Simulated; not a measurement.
**Mg: random packings**

This session takes Mg and sets out to see where random packings of this composition relax to.

Program: an electronic-structure code. Level of theory: DFT PBE, scalar-relativistic, plane waves, PAW. These are calculated values, not measurements.

2 further runs of the same task are left out: 2 set aside as unsound or not needed.

## (1) The system as given

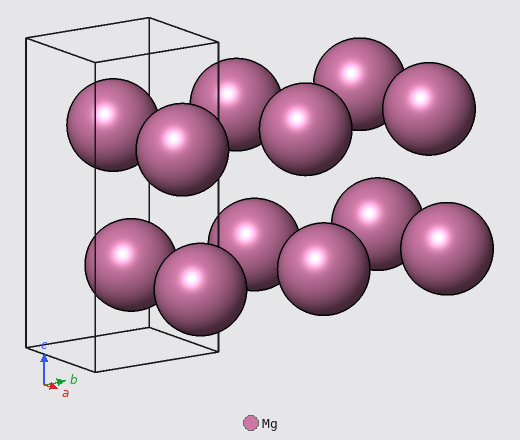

Start, viewed slightly off an axis; magnesium pink. 2×3×1 cells are drawn.

Structure file:

```xyz
2
Lattice="3.2085 0.0000 0.0000 -1.6042 2.7786 0.0000 0.0000 0.0000 5.1442" Properties=species:S:1:pos:R:3 pbc="T T T"
Mg    0.0000    1.8524    1.2861
Mg    1.6042    0.9262    3.8582
```

This cell was relaxed beforehand with the same method: volume 22.93 Å³/atom, gap on the mesh none (metal).

Reference energy of this cell: -3847.6059 eV (2 atoms, 18×18×8 mesh, zero smearing).

## (2) Cell: atoms packed at random at 1.25 times the crystal's volume

13 Mg were thrown into a skewed cell at random, at 1.25 times a reference volume of the solid, and pushed apart as soft spheres.

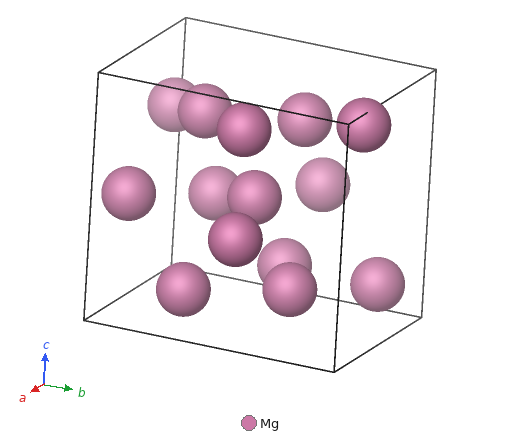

The starting cell, seen slightly off an axis (magnesium pink). One cell is drawn; atoms on the faces stand again on the opposite ones.

## (3) Relaxation without symmetry, coarse mesh

A cheap relaxation: coarse mesh, no symmetry, loose thresholds.

File input.yaml:

```yaml
crystal:
  lattice:
    - [7.070841, 0.073179, -0.592974]
    - [0.073179, 7.62487, -0.406755]
    - [-0.592974, -0.406755, 6.982852]
  atoms:
    - { symbol: Mg, position: [0.7475906337, 0.0637946594, 0.4693980762] }
    - { symbol: Mg, position: [0.6561586878, 0.6916878858, 0.1932559795] }
    - { symbol: Mg, position: [0.2616962258, 0.9058359938, 0.1718429996] }
    - { symbol: Mg, position: [0.7060496995, 0.962354209, 0.924122071] }
    - { symbol: Mg, position: [0.3818550269, 0.6207570115, 0.8027087817] }
    - { symbol: Mg, position: [0.8138438388, 0.3238775317, 0.1521373928] }
    - { symbol: Mg, position: [0.1367651373, 0.0219167702, 0.6832624676] }
    - { symbol: Mg, position: [0.6196264795, 0.5186698675, 0.5203367275] }
    - { symbol: Mg, position: [0.5204387706, 0.2705936428, 0.7952263424] }
    - { symbol: Mg, position: [0.9301778756, 0.5652996165, 0.8721515092] }
    - { symbol: Mg, position: [0.2665945088, 0.535838314, 0.1719998271] }
    - { symbol: Mg, position: [0.2767962789, 0.250385583, 0.4055994888] }
    - { symbol: Mg, position: [0.0023450875, 0.5802101942, 0.4480201449] }
  symmetry: { detect: false }
basis:
  ecutwfc: 420
kpoints:
  mp_grid: { grid: [2, 2, 2], shift: [0.5, 0.5, 0.5] }
hamiltonian:
  xc: pbe
scf:
  occupations: { method: gaussian, width: 0.1 }
  lower_state_search: "off"
output:
  forces: true
  stress: true
  eigenvalues: true
relax:
  adjacent_minimum: "off"
  f_tol: 0.04
  max_steps: 70
  cell: { stress_tol: 0.3 }
```

On the command line:

```sh
$ dft run input.yaml --threads 2 --pin off --max-ram 4096MiB --backend cpu --events-out ev --progress --plain --runs-dir out
```

The program printed, cut to the lines that bear on the results:

```text
Warning: RAYON_NUM_THREADS=2 ignored (pool sized by the plan → 2); use --threads N
[...]
Pseudopotentials: kind: paw
Pseudopotential: Mg, paw, valence charge 10, recommended cutoff 420 eV (normal), Mg.paw
Functional definition: PBE
[...]
Crystal: 13 atoms, lattice volume = 372.622 Å³
Basis set: ecut = 420 eV, 7293 PW (Γ), exchange–correlation on 96×108×96 points (8 copies of the dense FFT grid, shifted against one another)
Bands: 78, of which v1, the nominal top of the filled ones, is band 65 counted from 1 (64 counted from 0)
Symmetry: 1 space group operations
k-points: 4 of 8 (time reversal used)
[...]
relax step  13: F+E_penalty+E_count = -25008.00154115 eV  Δ(F+E_penalty+E_count) = -5.282e-2 eV  max|allowed force component| = 9.996e-2 eV/Å  Δτ_max = 0.2000 Å  P = +0.053 GPa  Ω = 333.917 Å³  energy of the carried Pulay correction = +6.511e-4 eV  (7 SCF iters, dr2 threshold 7.09e-7 eV, accepted)
[...]
relax step  17: F+E_penalty+E_count = -25008.34095349 eV  Δ(F+E_penalty+E_count) = -1.565e-1 eV  max|allowed force component| = 1.265e-1 eV/Å  Δτ_max = 0.1950 Å  P = -0.230 GPa  Ω = 331.397 Å³  energy of the carried Pulay correction = +6.960e-4 eV  (5 SCF iters, dr2 threshold 1.30e-6 eV, accepted)
relax step  18: F+E_penalty+E_count = -25008.54075597 eV  Δ(F+E_penalty+E_count) = -1.998e-1 eV  max|allowed force component| = 1.848e-1 eV/Å  Δτ_max = 0.1960 Å  P = -0.246 GPa  Ω = 326.636 Å³  energy of the carried Pulay correction = +7.817e-4 eV  (5 SCF iters, dr2 threshold 1.30e-6 eV, accepted)
```

## (4) The log goes on: atoms packed at random at 1.25 times the crystal's volume

The log, continued:

```text
relax step  19: F+E_penalty+E_count = -25008.83485824 eV  Δ(F+E_penalty+E_count) = -2.941e-1 eV  max|allowed force component| = 1.846e-1 eV/Å  Δτ_max = 0.1962 Å  P = -0.217 GPa  Ω = 318.577 Å³  energy of the carried Pulay correction = +9.294e-4 eV  (5 SCF iters, dr2 threshold 1.30e-6 eV, accepted)
relax step  20: F+E_penalty+E_count = -25009.06266340 eV  Δ(F+E_penalty+E_count) = -2.278e-1 eV  max|allowed force component| = 1.854e-1 eV/Å  Δτ_max = 0.1945 Å  P = -0.091 GPa  Ω = 311.940 Å³  energy of the carried Pulay correction = +1.054e-3 eV  (5 SCF iters, dr2 threshold 1.30e-6 eV, accepted)
relax step  21: F+E_penalty+E_count = -25009.28133231 eV  Δ(F+E_penalty+E_count) = -2.187e-1 eV  max|allowed force component| = 1.628e-1 eV/Å  Δτ_max = 0.1950 Å  P = +0.159 GPa  Ω = 306.212 Å³  energy of the carried Pulay correction = +1.163e-3 eV  (6 SCF iters, dr2 threshold 1.30e-6 eV, accepted)
relax step  22: F+E_penalty+E_count = -25010.08846417 eV  Δ(F+E_penalty+E_count) = -8.071e-1 eV  max|allowed force component| = 1.640e-1 eV/Å  Δτ_max = 0.1931 Å  P = +0.460 GPa  Ω = 297.392 Å³  energy of the carried Pulay correction = +1.335e-3 eV  (5 SCF iters, dr2 threshold 1.30e-6 eV, accepted)
relax step  23: F+E_penalty+E_count = -25009.99184479 eV  Δ(F+E_penalty+E_count) = +9.662e-2 eV  max|allowed force component| = 1.115e-1 eV/Å  Δτ_max = 0.1036 Å  P = +1.378 GPa  Ω = 289.652 Å³  energy of the carried Pulay correction = +1.489e-3 eV  (5 SCF iters, dr2 threshold 1.30e-6 eV, rejected (line search))
relax step  24: F+E_penalty+E_count = -25010.26372187 eV  Δ(F+E_penalty+E_count) = -1.753e-1 eV  max|allowed force component| = 8.328e-2 eV/Å  Δτ_max = 0.0932 Å  P = +0.086 GPa  Ω = 298.781 Å³  energy of the carried Pulay correction = +1.307e-3 eV  (6 SCF iters, accepted)
relax step  25: F+E_penalty+E_count = -25010.28503269 eV  Δ(F+E_penalty+E_count) = -2.131e-2 eV  max|allowed force component| = 1.221e-2 eV/Å  Δτ_max = 0.0692 Å  P = -0.010 GPa  Ω = 299.319 Å³  energy of the carried Pulay correction = +1.297e-3 eV  (5 SCF iters, dr2 threshold 5.33e-7 eV, accepted)
Basis set: ecut = 420 eV, 5817 PW (Γ), exchange–correlation on 96×96×96 points (8 copies of the dense FFT grid, shifted against one another)
Initial wavefunctions: pseudopotential atomic-orbital guess (no wavefunctions were taken with the density)
iter 1 solved again at ethr=2.50e-9 eV; its pass at ethr=3.10e-3 eV (dr2=3.25e-6 eV) is discarded
SCF iter   1: F=—  HF=-25010.286927 eV  |F-HF|=—  |Δ(HF+E_count)|=         —  Δρ=1.03e-4  dr2=2.53e-6  ethr=2.50e-9  ⟨swp⟩=4.0  Hψ=2415  notcnv=0
SCF iter   2: F=—  HF=-25010.286972 eV  |F-HF|=—  |Δ(HF+E_count)|=   4.58e-5  Δρ=5.09e-5  dr2=5.87e-7  ethr=1.95e-9  ⟨swp⟩=2.0  Hψ=536  notcnv=0
SCF iter   3: F=—  HF=-25010.286988 eV  |F-HF|=—  |Δ(HF+E_count)|=   1.60e-5  Δρ=9.88e-6  dr2=3.71e-8  ethr=4.52e-10  ⟨swp⟩=2.0  Hψ=572  notcnv=0
SCF iter   4: F=-25010.286989 eV  HF=-25010.286989 eV  |F-HF|=2.98e-9  |Δ(HF+E_count)|=   5.50e-7  Δρ=6.50e-7  dr2=3.52e-10  ethr=3.60e-12  ⟨swp⟩=6.0  Hψ=1258  notcnv=0
SCF 26 converged in 4 iterations: F = -25010.286989 eV  dr2 = 3.52e-10
relax step  26: F+E_penalty+E_count = -25010.28698904 eV  Δ(F+E_penalty+E_count) = -1.956e-3 eV  max|allowed force component| = 1.221e-2 eV/Å  Δτ_max = 0.0000 Å  P = +0.013 GPa  Ω = 299.319 Å³  stress off target by 7.77e-2 GPa  SCF on the basis re-selected at this cell (its energy is not comparable with the rows above)  (4 SCF iters)
basis re-selected at this cell: Δ(F+E_penalty+E_count) = -1.956e-3 eV, ΔP = +0.023 GPa vs the last step (what re-selecting the basis moved, of the pressure what is left beyond the Pulay correction that the steps carried, after the strain that the cell walked since its last selection, with what the two solves' SCF thresholds leave and, on support functions, any second-order correction that the steps lacked; it is no measure of the basis error at this ecutwfc). The dense FFT grid was sized anew with the basis: this SCF ran on 48×48×48 points, the steps before it on 48×54×48, so part of this shift can come from that change (see relax.cell in the input reference). This SCF's stress stands 7.77e-2 GPa from its target on what of the cell is left free (relax.cell.stress_tol is 3.00e-1 GPa) and its largest allowed force component is 1.22e-2 eV/Å (relax.f_tol is 4.00e-2 eV/Å): within both
SCF converged after 4 iterations
Free energy (F): -25010.286989 eV
Harris-Foulkes:  -25010.286989 eV  (|F-HF|=2.98e-9)
Internal energy: -25010.286989 eV  (E = F + TS)
E sigma→0 (E₀):  -25010.286989 eV
Fermi energy:    5.372847 eV
--- Per-component energies (eV) ---
  E_band       = -4649.876474
  E_kinetic    = 971.593849
  E_local      = -21082.226509  (includes V_loc(G=0)·N_el)
  E_nonlocal   = 1245.091307
  E_hartree    = 7530.259062
  E_xc         = -369.226220
  E_vxc        = -476.314156  (∫ρ·V_xc dr)
  E_paw        = -3803.302137  (= ΣΔE_a)
  E_vpaw       = -368.541060  (= ΣTr[D̂ρ^β])
  E_aug_tail   = -0.000044  (compensation charges beyond the density's cutoff)
  E_ewald      = -9502.476298
  E_smearing   = -0.000000  (= −TS)
  E_closure    = -0.000000  (closes the sum)
  Σ components = -25010.286989   (vs F -25010.286989, Δ=0.00e0)
--- Forces (eV/Å), atoms counted from 1 ---
  atom   1  Mg     0.00960448     0.01192624     0.00586353
  atom   2  Mg    -0.00555962    -0.00765578    -0.00358802
  atom   3  Mg    -0.00859965    -0.01215215    -0.00501465
  atom   4  Mg    -0.00002391    -0.00151060    -0.00306088
  atom   5  Mg     0.00914424     0.01220792     0.00459159
  atom   6  Mg     0.00508941     0.00897438     0.00408606
  atom   7  Mg     0.00056650    -0.00063882     0.00244089
  atom   8  Mg    -0.00380374    -0.00632929    -0.00545125
  atom   9  Mg    -0.00814747    -0.01186665    -0.00438619
  atom  10  Mg    -0.00027486     0.00017162     0.00058489
  atom  11  Mg     0.00204444     0.00778864     0.00516908
  atom  12  Mg     0.00421278     0.00716313     0.00406550
  atom  13  Mg    -0.00425261    -0.00807879    -0.00530055
  max |Σ_I F_I| component: 1.61e-7 eV/Å
--- Stress (GPa, compression-positive) ---
        0.017061      -0.061425      -0.022837
       -0.061425       0.012850      -0.035891
       -0.022837      -0.035891       0.009174
  P = ⅓ Tr σ = 0.0130 GPa (0.130 kbar)
--- Band table (eV) ---
  k-point 0: bands = ["-70.3618", "-70.3615", "-70.3609", "-70.3604", "-70.3601", "-70.3596", "-70.3594", "-70.3593", "-70.3586", "-70.3584", "-70.3579", "-70.3576", "-70.3574", "-37.1305", "-37.1305", "-37.1304", "-37.1278", "-37.1278", "-37.1277", "-37.1222", "-37.1217", "-37.1215", "-37.1183", "-37.1182", "-37.1180", "-37.1170", "-37.1167", "-37.1163", "-37.1156", "-37.1153", "-37.1151", "-37.1134", "-37.1110", "-37.1109", "-37.1108", "-37.1095", "-37.1094", "-37.1092", "-37.1089", "-37.1084", "-37.1082", "-37.1071", "-37.1068", "-37.1063", "-37.1050", "-37.1048", "-37.1047", "-37.1036", "-37.1035", "-37.1027", "-37.1017", "-37.1013", "0.0754", "0.3748", "0.3756", "0.3768", "3.9027", "3.9039", "3.9058", "4.3771", "4.3788", "4.3791", "4.4573", "4.4581", "4.4613", "4.9095", "4.9135", "4.9145", "7.2363", "7.2380", "7.2385", "8.2135", "8.2139", "8.2155", "9.0906", "9.0917", "9.0955", "9.3512"]
  k-point 1: bands = ["-70.3621", "-70.3613", "-70.3605", "-70.3603", "-70.3602", "-70.3596", "-70.3594", "-70.3592", "-70.3586", "-70.3585", "-70.3580", "-70.3577", "-70.3573", "-37.1299", "-37.1284", "-37.1275", "-37.1269", "-37.1264", "-37.1255", "-37.1253", "-37.1237", "-37.1234", "-37.1228", "-37.1210", "-37.1199", "-37.1188", "-37.1176", "-37.1172", "-37.1143", "-37.1134", "-37.1121", "-37.1112", "-37.1106", "-37.1104", "-37.1101", "-37.1093", "-37.1092", "-37.1088", "-37.1087", "-37.1086", "-37.1080", "-37.1074", "-37.1070", "-37.1068", "-37.1059", "-37.1054", "-37.1054", "-37.1049", "-37.1029", "-37.1023", "-37.1014", "-37.0996", "-0.7583", "1.1982", "1.1994", "1.4940", "1.4952", "2.8195", "3.3930", "3.3944", "3.6842", "3.6870", "4.9397", "4.9622", "5.7798", "5.8809", "6.3054", "6.8515", "7.1382", "7.5704", "7.6243", "7.7125", "7.7243", "8.1809", "8.5593", "8.7704", "9.2579", "9.5817"]
  k-point 2: bands = ["-70.3622", "-70.3612", "-70.3608", "-70.3602", "-70.3599", "-70.3598", "-70.3594", "-70.3593", "-70.3587", "-70.3584", "-70.3579", "-70.3576", "-70.3574", "-37.1299", "-37.1283", "-37.1273", "-37.1270", "-37.1266", "-37.1256", "-37.1252", "-37.1240", "-37.1235", "-37.1224", "-37.1209", "-37.1199", "-37.1187", "-37.1177", "-37.1172", "-37.1143", "-37.1134", "-37.1121", "-37.1116", "-37.1106", "-37.1102", "-37.1099", "-37.1093", "-37.1091", "-37.1089", "-37.1088", "-37.1083", "-37.1076", "-37.1076", "-37.1071", "-37.1070", "-37.1057", "-37.1056", "-37.1053", "-37.1050", "-37.1028", "-37.1024", "-37.1017", "-37.0995", "-0.7579", "1.1977", "1.1982", "1.4936", "1.4954", "2.8190", "3.3951", "3.3967", "3.6811", "3.6851", "4.9423", "4.9630", "5.7843", "5.8839", "6.3068", "6.8487", "7.1349", "7.5675", "7.6273", "7.7142", "7.7234", "8.1795", "8.5584", "8.7702", "9.2574", "9.5820"]
  k-point 3: bands = ["-70.3622", "-70.3611", "-70.3607", "-70.3602", "-70.3600", "-70.3599", "-70.3594", "-70.3592", "-70.3586", "-70.3584", "-70.3579", "-70.3577", "-70.3574", "-37.1299", "-37.1285", "-37.1273", "-37.1270", "-37.1266", "-37.1257", "-37.1253", "-37.1237", "-37.1233", "-37.1226", "-37.1211", "-37.1199", "-37.1186", "-37.1176", "-37.1172", "-37.1145", "-37.1135", "-37.1120", "-37.1114", "-37.1106", "-37.1103", "-37.1098", "-37.1095", "-37.1091", "-37.1090", "-37.1088", "-37.1083", "-37.1080", "-37.1074", "-37.1070", "-37.1066", "-37.1058", "-37.1057", "-37.1054", "-37.1048", "-37.1030", "-37.1022", "-37.1016", "-37.0995", "-0.7581", "1.1973", "1.1991", "1.4933", "1.4960", "2.8195", "3.3951", "3.3958", "3.6829", "3.6843", "4.9403", "4.9626", "5.7803", "5.8859", "6.3059", "6.8477", "7.1397", "7.5738", "7.6281", "7.7107", "7.7182", "8.1803", "8.5557", "8.7725", "9.2613", "9.5802"]
--- Relaxed structure (25 steps of the walk, 23 accepted, 1 SCFs on fresh bases) ---
  F+E_penalty+E_count = -25010.28698904 eV   max|allowed force component| = 1.221e-2 eV/Å   (the final SCF, on the basis selected at the relaxed cell)
  cell:  # Å, volume = 299.3187 Å³
    - [6.929137971361059, -1.143877816961979, -1.226275141718145]
    - [-1.2721859791896406, 6.892030738908721, -1.3069951574496828]
    - [-1.1317199351405847, -1.0837198784023359, 6.956293545749603]
  atoms:
    - { symbol: Mg, position: [0.7924247064722745, 0.02260433822946127, 0.43059017913646164] }
    - { symbol: Mg, position: [0.6408626247287829, 0.5632584393864356, 0.04747792510928725] }
    - { symbol: Mg, position: [0.10290569670957332, 0.9483249049579476, 0.2016709257944041] }
    - { symbol: Mg, position: [0.716909525839315, 0.7932102719287679, 0.7394793969760651] }
    - { symbol: Mg, position: [0.4080637711638079, 0.8688978788769954, 0.9691378057885793] }
    - { symbol: Mg, position: [0.8699442725139225, 0.2537847210833303, 0.12341670593744401] }
    - { symbol: Mg, position: [0.1785100032013595, 0.17793252620869204, 0.892923795434932] }
    - { symbol: Mg, position: [0.5639083504005583, 0.332484080772259, 0.35509054442576277] }
    - { symbol: Mg, position: [0.4871854582642648, 0.10198797501928532, 0.6631346778408217] }
    - { symbol: Mg, position: [0.9476689143453281, 0.48543772075775393, 0.8161149377907934] }
    - { symbol: Mg, position: [0.3315541436570634, 0.6384123958367649, 0.2772533574499262] }
    - { symbol: Mg, position: [0.254623903119422, 0.40773676048506646, 0.5848187445223467] }
    - { symbol: Mg, position: [0.02537688028432622, 0.7171492658572401, 0.5089528120931746] }
```

Wall time 2.4 min (2 threads of Arm Neoverse V2, shared host); peak memory 0.59 GiB.

Step by step:

```csv
step,energy from step 1 (eV/cell),largest force component (eV/Å),pressure (GPa),volume (Å³)
1,0.0000,0.6748,-0.08,372.62
2,-0.9435,0.4912,-0.56,363.86
3,-1.6887,0.3539,-0.33,349.27
4,-2.0954,0.2954,-0.13,339.29
5,-2.4130,0.2550,-0.16,333.85
6,-2.6791,0.1815,-0.01,328.37
7,-2.8440,0.1272,0.02,326.63
8,-2.8940,0.0797,0.20,324.60
9x,-2.8325,0.1272,0.00,325.63
10,-2.9093,0.0631,-0.02,327.68
11,-2.9373,0.0937,-0.09,330.09
12,-2.9690,0.1003,0.00,332.82
13,-3.0218,0.1000,0.05,333.92
14,-3.0603,0.2221,-0.20,336.84
15,-3.0709,0.2854,-0.20,337.83
16,-3.2047,0.1842,-0.55,338.82
17,-3.3612,0.1265,-0.23,331.40
18,-3.5610,0.1848,-0.25,326.64
19,-3.8551,0.1846,-0.22,318.58
20,-4.0829,0.1854,-0.09,311.94
21,-4.3016,0.1628,0.16,306.21
22,-5.1087,0.1640,0.46,297.39
23x,-5.0121,0.1115,1.38,289.65
24,-5.2840,0.0833,0.09,298.78
25,-5.3053,0.0122,-0.01,299.32
26,-5.3073,0.0122,0.01,299.32
```

Step 1 is the start. Step 26 repeats the geometry before on a plane-wave basis chosen anew for that cell, so the energy can jump there without any move; the table keeps such jumps. 2 steps were tried and not accepted (marked x).

| input's cell | before | after | change |
| --- | --- | --- | --- |
| a (Å) | 7.096 | 7.129 | +0.5 % |
| b (Å) | 7.636 | 7.129 | -6.6 % |
| c (Å) | 7.020 | 7.131 | +1.6 % |
| α (°) | 96.41 | 107.30 | +10.89° |
| β (°) | 99.67 | 107.32 | +7.65° |
| γ (°) | 88.61 | 107.28 | +18.67° |
| volume (Å³/atom) | 28.66 | 23.02 | -19.7 % |

Largest move: Mg5, 1.73 Å, apart from the change of the cell.

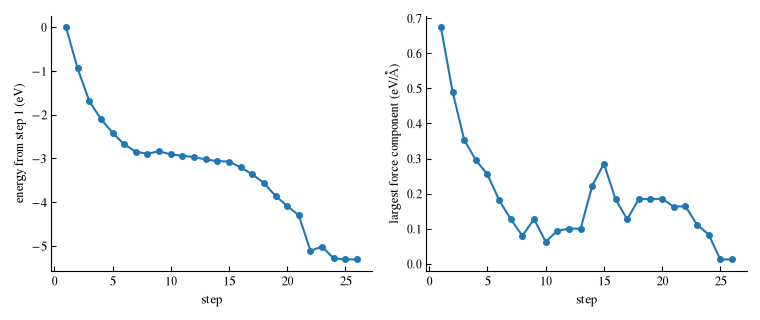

How energy and force went from step to step.

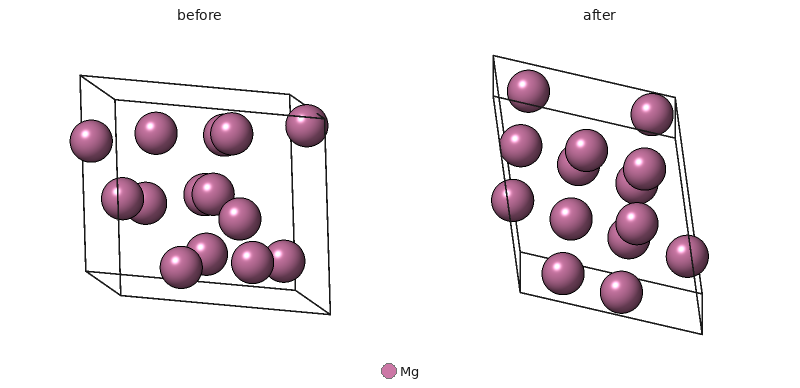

Before and after, at one scale, seen slightly off an axis. One cell is drawn; atoms on the faces stand again on the opposite ones.

(Continued in part 2 of 3.)
